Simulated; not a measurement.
## Ga2O3 (C2/m): the host for defect calculations

Before any defect goes in: Ga2O3 (C2/m) at rest, and how it screens a charge.

Calculated with an electronic-structure code; plane-wave PAW DFT, r2SCAN; relaxation of the host's cell and atoms; PAW set soft_1, in the first sound run; inputs show where later runs differ.

### 1. The structure

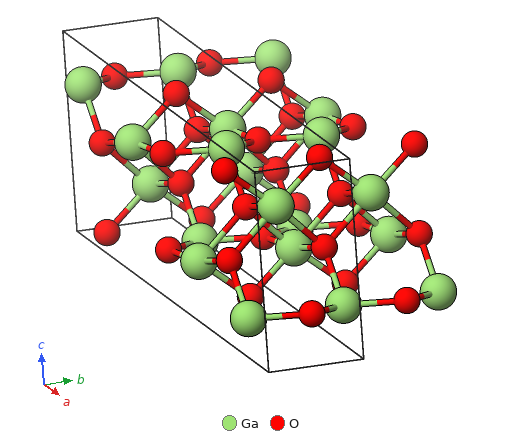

Start, viewed slightly off an axis; gallium green, oxygen red. 1×2×1 cells are drawn. This picture shows the conventional cell, with its axes. Some periodic images of atoms are drawn too.

### 2. Host cell relaxation

Cell and atoms are relaxed together, until forces and stress fall under their thresholds.

cell/input.yaml reads:

```yaml
crystal:
  lattice:
    - [6.1402367, -1.5237837, 0.0]
    - [6.1402367, 1.5237837, 0.0]
    - [-1.3841309, 0.0, 5.6503489]
  atoms:
    - { symbol: Ga, position: [0.3411617, 0.3411617, 0.68526966] }
    - { symbol: Ga, position: [0.6588383, 0.6588383, 0.31473034] }
    - { symbol: Ga, position: [0.9095256, 0.9095256, 0.205214] }
    - { symbol: Ga, position: [0.0904744, 0.0904744, 0.794786] }
    - { symbol: O, position: [0.50353087, 0.50353087, 0.74333591] }
    - { symbol: O, position: [0.49646913, 0.49646913, 0.25666409] }
    - { symbol: O, position: [0.82662894, 0.82662894, 0.43676984] }
    - { symbol: O, position: [0.17337106, 0.17337106, 0.56323016] }
    - { symbol: O, position: [0.16450498, 0.16450498, 0.10915408] }
    - { symbol: O, position: [0.83549502, 0.83549502, 0.89084592] }
basis:
  ecutwfc: 500
  xc_grid: 2
hamiltonian:
  xc: r2scan
  pseudopotentials: { kind: paw, paw: { folder: soft_1 } }
kpoints:
  mp_grid: { grid: [9, 9, 5] }
scf:
  occupations: { method: fixed }
  max_iter: 100
relax:
  f_tol: 0.005
  max_steps: 60
  cell: {}
output:
  forces: true
  stress: true
checkpoint:
  write: "../cell.run"
  compress: false
  write_wavefunctions: false
  write_every: 100000
```

Started as:

```bash
> dft run input.yaml --threads 32 --pin off --max-ram 56524MiB --backend cuda --events-out ev --progress --plain --runs-dir out --max-vram 78GiB
```

Numbers of over 12 decimals in the logs are rounded to 6 here.

Log:

```text
[...]
Engine: dft, aarch64-unknown-linux-gnu
[...]
Pseudopotential: Ga, paw, valence charge 13, recommended cutoff 500 eV (meta_gga), soft_1/Ga.paw
Pseudopotential: O, paw, valence charge 6, recommended cutoff 500 eV (meta_gga), soft_1/O.paw
Functional definition: r2SCAN
[...]
Crystal: 10 atoms, lattice volume = 105.734 Å³
Basis set: ecut = 500 eV, 2681 PW (Γ), FFT grids on a1−a2, a2, a3, exchange–correlation on 48×96×90 points (8 copies of the dense FFT grid, shifted against one another)
Bands: 54, of which v1, the nominal top of the filled ones, is band 44 counted from 1 (43 counted from 0)
[...]
Space group: C2/m (ITA 12), of the structure as read, at distance tolerance 4.7e-5 Å
k-points: 115 of 405
[...]
Functional: x = r2scan, c = r2scan; τ floored in thin density (d = 2e-4 eV/Å³)
[...]
automatic band count: iteration 3 solves 52 bands in place of 54: the levels show a gap, and the empty bands left out lie too high to hold charge; the band table lists the bands solved (type scf.n_ext [...]
[...]
SCF 1 converged in 10 iterations: F = -18577.866842 eV  dr2 = 3.02e-8
[...]
relax step   1: F+E_penalty+E_count = -18577.86684250 eV  Δ(F+E_penalty+E_count) = +0.000e0 eV  max|allowed force component| = 7.423e-2 eV/Å  Δτ_max = 0.0000 Å  P = -1.543 GPa  Ω = 105.734 Å³  (10 SCF [...]
[...]
Crystal: 10 atoms, lattice volume = 105.302 Å³
[...]
SCF 2 converged in 5 iterations: F = -18577.870690 eV  dr2 = 3.55e-7
[...]
SCF 6 converged in 5 iterations: F = -18577.871086 eV  dr2 = 1.98e-11
[...]
SCF converged after 5 iterations
[...]
--- Forces (eV/Å), atoms counted from 1 ---
[...]
--- Stress (GPa, compression-positive) ---
        0.019844       0.000000      -0.001715
        0.000000       0.000265      -0.000000
       -0.001694      -0.000000      -0.008466
  P = ⅓ Tr σ = 0.0039 GPa (0.039 kbar)
--- Band table (eV; the first three rows and the last of 115) ---
[...]
--- Relaxed structure (5 steps of the walk, 5 accepted, 1 SCFs on fresh bases) ---
[...]
```

The job ended after 7.6 s (1 × NVIDIA GB200 with 32 threads of Arm Neoverse V2, shared host; peak memory 1.1 GiB; 33 s of CPU time).

Relaxation path:

| step | energy less that of the first step (eV) | largest force component (eV/Å) | pressure (GPa) | volume (Å³) |
| --- | --- | --- | --- | --- |
| 1 | 0.0000 | 0.0742 | -1.54 | 105.73 |
| 2 | -0.0038 | 0.0394 | -0.66 | 105.30 |
| 3 | -0.0049 | 0.0065 | 0.03 | 104.99 |
| 4 | -0.0049 | 0.0116 | -0.01 | 105.03 |
| 5 | -0.0049 | 0.0021 | 0.00 | 105.01 |
| 6 | -0.0042 | 0.0021 | 0.00 | 105.01 |

The log counts 1 steps on a newly chosen plane-wave basis, not all of them marked here; energy and pressure can jump at such steps.

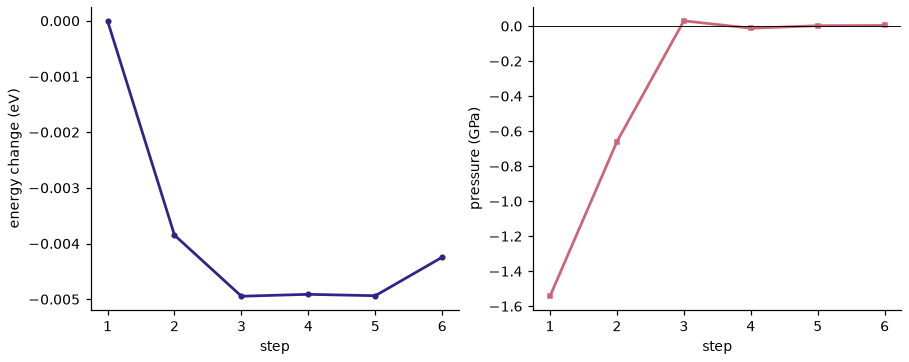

Energy and pressure along the relaxation.

| cell as run | before | after | change |
| --- | --- | --- | --- |
| a (Å) | 6.326 | 6.312 | -0.2 % |
| b (Å) | 6.326 | 6.312 | -0.2 % |
| c (Å) | 5.817 | 5.808 | -0.2 % |
| α (°) | 103.35 | 103.39 | +0.0 % |
| β (°) | 103.35 | 103.39 | +0.0 % |
| γ (°) | 27.87 | 27.86 | -0.1 % |
| volume (Å³/atom) | 10.57 | 10.50 | -0.7 % |

This step gave:

| Item | Value |
| --- | --- |
| pressure | 0.003881 GPa |

The relaxation ends with a largest force component of 0.0021 eV/Å and a pressure of 0.00 GPa.

### 3. Dielectric tensors of the host

The response to a uniform electric field gives the electronic dielectric tensor.

This step: plane-wave PAW DFPT, PBEsol; dielectric tensors, Born charges and zone-centre modes of the host; PAW set soft_1.

eps/input.yaml reads:

```yaml
crystal:
  lattice:
    - [6.1265954155, -1.5194804787, -0.0026150466]
    - [6.1265954155, 1.5194804787, -0.0026150466]
    - [-1.3834622942, 0.0, 5.6409524212]
  atoms:
    - { symbol: Ga, position: [0.3412914738, 0.3412914738, 0.6855455686] }
    - { symbol: Ga, position: [0.6587085262, 0.6587085262, 0.3144544314] }
    - { symbol: Ga, position: [0.9094760976, 0.9094760976, 0.2051927019] }
    - { symbol: Ga, position: [0.0905239024, 0.0905239024, 0.7948072981] }
    - { symbol: O, position: [0.5037459962, 0.5037459962, 0.7438036944] }
    - { symbol: O, position: [0.4962540038, 0.4962540038, 0.2561963056] }
    - { symbol: O, position: [0.8266685284, 0.8266685284, 0.4364762482] }
    - { symbol: O, position: [0.1733314716, 0.1733314716, 0.5635237518] }
    - { symbol: O, position: [0.1641900411, 0.1641900411, 0.1091184621] }
    - { symbol: O, position: [0.8358099589, 0.8358099589, 0.8908815379] }
basis:
  ecutwfc: 420
hamiltonian:
  xc: pbesol
  pseudopotentials: { kind: paw, paw: { folder: soft_1 }, xc_functional: pbe }
kpoints:
  mp_grid: { grid: [8, 8, 4] }
scf:
  occupations: { method: fixed }
  max_iter: 100
phonons:
  method: dfpt
  dielectric: true
  rigid_motions: translations
```

Log:

```text
[...]
Crystal: 10 atoms, lattice volume = 105.015 Å³
Basis set: ecut = 420 eV, 2041 PW (Γ), exchange–correlation on 90×90×80 points (8 copies of the dense FFT grid, shifted against one another)
Bands: 54, of which v1, the nominal top of the filled ones, is band 44 counted from 1 (43 counted from 0)
[...]
k-points: 132 of 256 (irreducible under 1 space group operation, time reversal used)
[...]
SCF iter   1: F=—  HF=-18344.102295 eV  |F-HF|=—  |Δ(HF+E_count)|=         —  Δρ=1.17e-1  dr2=6.51e0  ethr=3.10e-3  ⟨swp⟩=4.0  Hψ=20836  notcnv=0  defer=827
[...]
SCF iter   2: F=—  HF=-18342.454121 eV  |F-HF|=—  |Δ(HF+E_count)|=    1.65e0  Δρ=5.26e-2  dr2=1.37e0  ethr=3.10e-3  ⟨swp⟩=2.0  Hψ=13822  notcnv=0  defer=830
[...]
SCF iter  13: F=-18341.862711 eV  HF=-18341.862711 eV  |F-HF|=1.46e-11  |Δ(HF+E_count)|=  3.64e-12  Δρ=1.65e-7  dr2=2.70e-11  ethr=1.00e-12  ⟨swp⟩=12.6  Hψ=44763  notcnv=0
SCF 1 converged in 13 iterations: F = -18341.862711 eV  dr2 = 2.70e-11
[...]
SCF 1 converged in 6 iterations: F = -18341.686074 eV  dr2 = 7.12e-9
[...]
SCF converged after 13 iterations
[...]
```

It took 29 s on 1 × NVIDIA GB200 with 32 threads; peak memory 5.6 GiB.

In the SCF lines HF is the Harris–Foulkes energy and dr2 the Hartree energy of the density residual, in eV; the loop may stop once dr2 is under the threshold and the program's other checks hold. Hψ counts applications of the Hamiltonian.

Electronic dielectric tensor:

```
4.07 0.00 0.00
0.00 4.18 0.00
0.00 0.00 4.18
```

Static dielectric tensor:

```
11.02  0.00 -0.83
 0.00 10.83  0.00
-0.83  0.00 13.62
```

The principal values of the electronic dielectric tensor are 4.07, 4.18 and 4.18. The principal values of the static dielectric tensor are 10.77, 10.83 and 13.87.

### 4. Primitive cell on a dense mesh

A dense mesh gives the host's converged energy, against which the supercell's sampling is tested.

This step: plane-wave PAW DFT, r2SCAN; single point of the host's primitive cell on a dense mesh; PAW set soft_1.

dense/input.yaml, as its differences from eps/input.yaml of step 3:

```diff
@@ -17,14 +17,11 @@
 basis:
-  ecutwfc: 420
+  ecutwfc: 500
+  xc_grid: 2
 hamiltonian:
-  xc: pbesol
-  pseudopotentials: { kind: paw, paw: { folder: soft_1 }, xc_functional: pbe }
+  xc: r2scan
+  pseudopotentials: { kind: paw, paw: { folder: soft_1 } }
 kpoints:
-  mp_grid: { grid: [8, 8, 4] }
+  mp_grid: { grid: [9, 9, 5] }
 scf:
-  occupations: { method: fixed }
-  max_iter: 100
-phonons:
-  method: dfpt
-  dielectric: true
-  rigid_motions: translations
+  occupations: { method: fermi_dirac, width: 0.01 }
+  max_iter: 80
```

Log:

```text
[...]
Crystal: 10 atoms, lattice volume = 105.015 Å³
Basis set: ecut = 500 eV, 2667 PW (Γ), FFT grids on a1−a2, a2, a3, exchange–correlation on 48×96×90 points (8 copies of the dense FFT grid, shifted against one another)
Bands: 54, of which v1, the nominal top of the filled ones, is band 44 counted from 1 (43 counted from 0)
[...]
k-points: 115 of 405
[...]
SCF iter   2: F=—  HF=-18578.216291 eV  |F-HF|=—  |Δ(HF+E_count)|=    1.74e0  Δρ=6.09e-2  dr2=1.81e0  dr2_τ=6.76e-2  ethr=3.10e-3  ⟨swp⟩=2.0  Hψ=12894  notcnv=0  defer=488
[...]
SCF iter   9: F=—  HF=-18577.871086 eV  |F-HF|=—  |Δ(HF+E_count)|=   1.10e-8  Δρ=1.21e-5  dr2=1.10e-7  dr2_τ=9.15e-9  ethr=3.14e-9  ⟨swp⟩=2.0  Hψ=10735  notcnv=0  defer=258
SCF iter  10: F=-18577.871086 eV  HF=-18577.871086 eV  |F-HF|=5.72e-8  |Δ(HF+E_count)|=   2.53e-8  Δρ=6.67e-6  dr2=3.18e-8  dr2_τ=2.62e-9  ethr=1.19e-10  ⟨swp⟩=3.0  Hψ=14394  notcnv=0
SCF 1 converged in 10 iterations: F = -18577.871086 eV  dr2 = 3.18e-8
[...]
SCF converged after 10 iterations
Free energy (F): -18577.871086 eV
[...]
Fermi energy:    9.184432 eV
[...]
```

Elapsed: 2.2 s, on 1 × NVIDIA GB200 with 32 threads; peak memory 1 GiB.

### 5. Self-consistent run

This step: plane-wave PAW DFT, r2SCAN; single point of the defect-free supercell, a test of its k-points; PAW set soft_1.

System of this step: Ga2O3 (C2/m). The cell holds 120 atoms: 48 Ga and 72 O. Cell: a = 12.253 Å, b = 9.117 Å, c = 11.616 Å, α = 90.0°, β = 103.8°, γ = 90.0°.

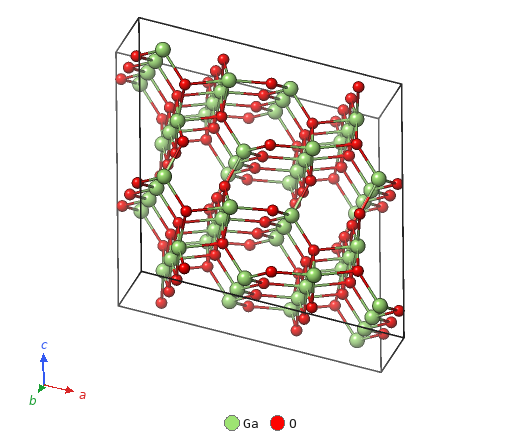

The cell of this step (gallium green, oxygen red). Some periodic images of atoms are drawn too.

pristine.sampling/input.yaml reads:

```yaml
crystal:
  lattice:
    - [12.2531908311, 0.0, -0.0052300931]
    - [0.0, 9.1168828725, 0.0]
    - [-2.7669245884, 0.0, 11.2819048424]
  atoms:
    - { symbol: Ga, position: [0.3412914738, 0.0, 0.3427727843] }
    - { symbol: Ga, position: [0.8412914738, 0.1666666667, 0.3427727843] }
    - { symbol: Ga, position: [0.1587085262, 0.1666666667, 0.1572272157] }
    - { symbol: Ga, position: [0.6587085262, 0.0, 0.1572272157] }
    - { symbol: Ga, position: [0.4094760976, 0.1666666667, 0.102596351] }
    - { symbol: Ga, position: [0.9094760976, 0.0, 0.102596351] }
    - { symbol: Ga, position: [0.0905239024, 0.0, 0.397403649] }
    - { symbol: Ga, position: [0.5905239024, 0.1666666667, 0.397403649] }
    - { symbol: O, position: [0.0037459962, 0.1666666667, 0.3719018472] }
    - { symbol: O, position: [0.5037459962, 0.0, 0.3719018472] }
    - { symbol: O, position: [0.4962540038, 0.0, 0.1280981528] }
    - { symbol: O, position: [0.9962540038, 0.1666666667, 0.1280981528] }
    - { symbol: O, position: [0.3266685284, 0.1666666667, 0.2182381241] }
    - { symbol: O, position: [0.8266685284, 0.0, 0.2182381241] }
    - { symbol: O, position: [0.1733314716, 0.0, 0.2817618759] }
    - { symbol: O, position: [0.6733314716, 0.1666666667, 0.2817618759] }
    - { symbol: O, position: [0.1641900411, 0.0, 0.054559231] }
    - { symbol: O, position: [0.6641900411, 0.1666666667, 0.054559231] }
    - { symbol: O, position: [0.3358099589, 0.1666666667, 0.445440769] }
    - { symbol: O, position: [0.8358099589, 0.0, 0.445440769] }
    - { symbol: Ga, position: [0.3412914738, 0.0, 0.8427727843] }
    - { symbol: Ga, position: [0.8412914738, 0.1666666667, 0.8427727843] }
    - { symbol: Ga, position: [0.1587085262, 0.1666666667, 0.6572272157] }
    - { symbol: Ga, position: [0.6587085262, 0.0, 0.6572272157] }
    - { symbol: Ga, position: [0.4094760976, 0.1666666667, 0.602596351] }
    - { symbol: Ga, position: [0.9094760976, 0.0, 0.602596351] }
    - { symbol: Ga, position: [0.0905239024, 0.0, 0.897403649] }
    - { symbol: Ga, position: [0.5905239024, 0.1666666667, 0.897403649] }
    - { symbol: O, position: [0.0037459962, 0.1666666667, 0.8719018472] }
    - { symbol: O, position: [0.5037459962, 0.0, 0.8719018472] }
[... 84 atom lines left out ...]
    - { symbol: O, position: [0.1733314716, 0.6666666667, 0.7817618759] }
    - { symbol: O, position: [0.6733314716, 0.8333333333, 0.7817618759] }
    - { symbol: O, position: [0.1641900411, 0.6666666667, 0.554559231] }
    - { symbol: O, position: [0.6641900411, 0.8333333333, 0.554559231] }
    - { symbol: O, position: [0.3358099589, 0.8333333333, 0.945440769] }
    - { symbol: O, position: [0.8358099589, 0.6666666667, 0.945440769] }
basis:
  ecutwfc: 500
  xc_grid: 2
hamiltonian:
  xc: r2scan
  pseudopotentials: { kind: paw, paw: { folder: soft_1 } }
kpoints:
  mp_grid: { grid: [1, 1, 1], shift: [0.25, 0.25, 0.25] }
scf:
  occupations: { method: fermi_dirac, width: 0.01 }
  max_iter: 80
```

Log:

```text
[...]
Crystal: 120 atoms, lattice volume = 1260.180 Å³
Basis set: ecut = 500 eV, 32007 PW (Γ), exchange–correlation on 180×144×180 points (8 copies of the dense FFT grid, shifted against one another)
Bands: 648, of which v1, the nominal top of the filled ones, is band 528 counted from 1 (527 counted from 0)
[...]
k-points: 1
[...]
SCF iter   2: F=—  HF=-222938.623999 eV  |F-HF|=—  |Δ(HF+E_count)|=    2.09e1  Δρ=6.09e-2  dr2=2.17e1  dr2_τ=8.07e-1  ethr=3.10e-3  ⟨swp⟩=2.0  Hψ=1271  notcnv=0  defer=116
[...]
SCF iter   9: F=—  HF=-222934.473107 eV  |F-HF|=—  |Δ(HF+E_count)|=   4.10e-7  Δρ=1.22e-5  dr2=1.36e-6  dr2_τ=1.10e-7  ethr=3.13e-9  ⟨swp⟩=2.0  Hψ=1060  notcnv=0  defer=80
SCF iter  10: F=-222934.473107 eV  HF=-222934.473108 eV  |F-HF|=5.93e-7  |Δ(HF+E_count)|=   2.77e-7  Δρ=6.37e-6  dr2=3.57e-7  dr2_τ=2.98e-8  ethr=9.47e-11  ⟨swp⟩=3.0  Hψ=1522  notcnv=0
SCF 1 converged in 10 iterations: F = -222934.473107 eV  dr2 = 3.57e-7
[...]
SCF converged after 10 iterations
Free energy (F): -222934.473107 eV
[...]
Fermi energy:    9.592179 eV
[...]
```

Elapsed: 2 s, on 1 × NVIDIA GB200 with 32 threads; peak memory 1.4 GiB; 4.4 s of CPU time.

Numbers from this step:

* energy over dense mesh: -1.67e-4 eV/atom

### 6. Defect free supercell relaxed from its symmetric sites

This cell, the one that will hold the defects, is built from the relaxed host. Its coarser k-points can move the atoms a little, so it is relaxed from the symmetric sites, as the reference for the test of stability.

This step: plane-wave PAW DFT, r2SCAN; relaxation of the defect-free supercell from its symmetric sites; PAW set soft_1.

pristine.symmetric/input.yaml, as its differences from pristine.sampling/input.yaml of step 5:

```diff
@@ -54 +54,12 @@
   max_iter: 80
+output:
+  forces: true
+relax:
+  f_tol: 0.01
+  max_steps: 60
+  escape_saddle: false
+checkpoint:
+  write: "../pristine.symmetric.run"
+  compress: false
+  write_wavefunctions: false
+  write_every: 100000
```

Log:

```text
[...]
Crystal: 120 atoms, lattice volume = 1260.180 Å³
Basis set: ecut = 500 eV, 32007 PW (Γ), exchange–correlation on 180×144×180 points (8 copies of the dense FFT grid, shifted against one another)
Bands: 648, of which v1, the nominal top of the filled ones, is band 528 counted from 1 (527 counted from 0)
[...]
k-points: 1
[...]
SCF iter   9: F=-222934.473107 eV  HF=-222934.473107 eV  |F-HF|=5.20e-7  |Δ(HF+E_count)|=   4.43e-7  Δρ=1.22e-5  dr2=1.37e-6  dr2_τ=1.10e-7  ethr=2.37e-10  ⟨swp⟩=2.0  Hψ=2201  notcnv=0
SCF 1 converged in 9 iterations: F = -222934.473107 eV  dr2 = 1.37e-6
[...]
relax step   1: F+E_penalty+E_count = -222934.47310678 eV  Δ(F+E_penalty+E_count) = +0.000e0 eV  max|allowed force component| = 1.736e-3 eV/Å  Δτ_max = 0.0000 Å  (9 SCF iters, dr2 threshold 2.50e-6 eV [...]
[...]
SCF iter   1: F=—  HF=-222934.473107 eV  |F-HF|=—  |Δ(HF+E_count)|=         —  Δρ=1.22e-5  dr2=1.37e-6  dr2_τ=1.09e-7  ethr=1.29e-10  ⟨swp⟩=1.0  Hψ=1554  notcnv=0  defer=80
[...]
relax step   2: F+E_penalty+E_count = -222934.47310732 eV  Δ(F+E_penalty+E_count) = -5.355e-7 eV  max|allowed force component| = 1.666e-3 eV/Å  Δτ_max = 0.0000 Å  (4 SCF iters, accepted)
[...]
SCF 3 converged in 2 iterations: F = -222934.473107 eV  dr2 = 1.22e-9
SCF converged after 2 iterations
[...]
```

The job ended after 3.5 s (1 × NVIDIA GB200 with 32 threads; peak memory 1.5 GiB; 8.2 s of CPU time).

Hardly anything moved in the relaxation; the energy changed by under 0.2 meV an atom.

### 7. Defect free supercell relaxed from displaced atoms

This step: plane-wave PAW DFT, r2SCAN; relaxation of the defect-free supercell from random displacements, a test of the host's stability; PAW set soft_1.

pristine.rattled/input.yaml, as its differences from pristine.symmetric/input.yaml of step 6:

```diff
@@ -58,6 +58,6 @@
   f_tol: 0.01
-  max_steps: 60
-  escape_saddle: false
+  max_steps: 120
+  random_displacement: { amplitude: 0.08, seed: 9996 }
 checkpoint:
-  write: "../pristine.symmetric.run"
+  write: "../pristine.rattled.run"
   compress: false
```

Log:

```text
[...]
Crystal: 120 atoms, lattice volume = 1260.180 Å³
Basis set: ecut = 500 eV, 32007 PW (Γ), exchange–correlation on 180×144×180 points (8 copies of the dense FFT grid, shifted against one another)
Bands: 648, of which v1, the nominal top of the filled ones, is band 528 counted from 1 (527 counted from 0)
[...]
k-points: 1
[...]
SCF 1 converged in 9 iterations: F = -222927.660389 eV  dr2 = 2.07e-6
[...]
relax step   1: F+E_penalty+E_count = -222927.66038941 eV  Δ(F+E_penalty+E_count) = +0.000e0 eV  max|allowed force component| = 4.753e0 eV/Å  Δτ_max = 0.0000 Å  (9 SCF iters, dr2 threshold 2.50e-6 eV, [...]
[...]
relax step   5: F+E_penalty+E_count = -222934.47307218 eV  Δ(F+E_penalty+E_count) = -6.746e-8 eV  max|allowed force component| = 2.396e-3 eV/Å  Δτ_max = 0.0000 Å  (2 SCF iters, accepted)
[...]
SCF 6 converged in 2 iterations: F = -222934.473072 eV  dr2 = 1.93e-8
SCF converged after 2 iterations
[...]
```

It took 7.7 s on 1 × NVIDIA GB200 with 32 threads; peak memory 1.5 GiB; 19 s of CPU time.

Step by step:

| step | energy less that of the first step (eV) | largest force component (eV/Å) |
| --- | --- | --- |
| 1 | 0.0000 | 4.7527 |
| 2 | -4.8227 | 2.1273 |
| 3 | -6.8083 | 0.0647 |
| 4 | -6.8127 | 0.0024 |
| 5 | -6.8127 | 0.0024 |

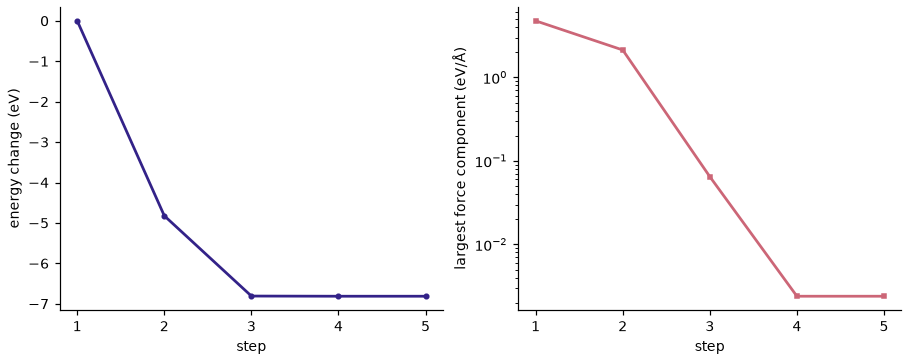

Energy and largest force along the relaxation.

The relaxation ends 57 meV an atom lower than the displaced start, with a largest force component of 0.0024 eV/Å.

### 8. Summary of results

* primitive cell vectors, lengths: 6.312, 6.312, 5.808 Å
* electronic dielectric constant: principal values (4.07, 4.18, 4.18)
* static dielectric constant: principal values (10.77, 10.83, 13.87)
* gap on the k-mesh of the response run (PBEsol): 2.29 eV
* supercell relaxed in its symmetry less the displaced and relaxed one: 0.000 eV
* energy an atom at one point at (¼, ¼, ¼) less that on the dense mesh: 0.000 eV

In words: Step 7: The energy fell by 6.813 eV from the randomly displaced start; the atoms end within 0.005 Å of the sites as typed, once the mean shift is taken out. The displaced cell ends within 0.01 eV of the symmetric one relaxed in its symmetry, so no lower structure shows in this supercell. The k-mesh can miss the band edges, so this gap is an upper bound at this level. All at zero temperature.

[Logs are printed without paths, hosts, clocks, repeated set-up lines and the standing remarks that a program may print on its own settings, such as how far it seeks lower states.]

[Hosts, paths, dates, database ids (printed as entryN), source tags and the programs' standing remarks are cut or masked in the printed files.]

[Runs of the host that timed out are not shown.]

[For some hosts the program warned that the k-mesh of the response run may be too coarse for force constants and the static dielectric constant; such warnings are not always shown.]

[The program warned that the k-mesh of a response run behind this text may be too coarse: force constants, and the static dielectric constant and all else formed from them, are not shown converged.]
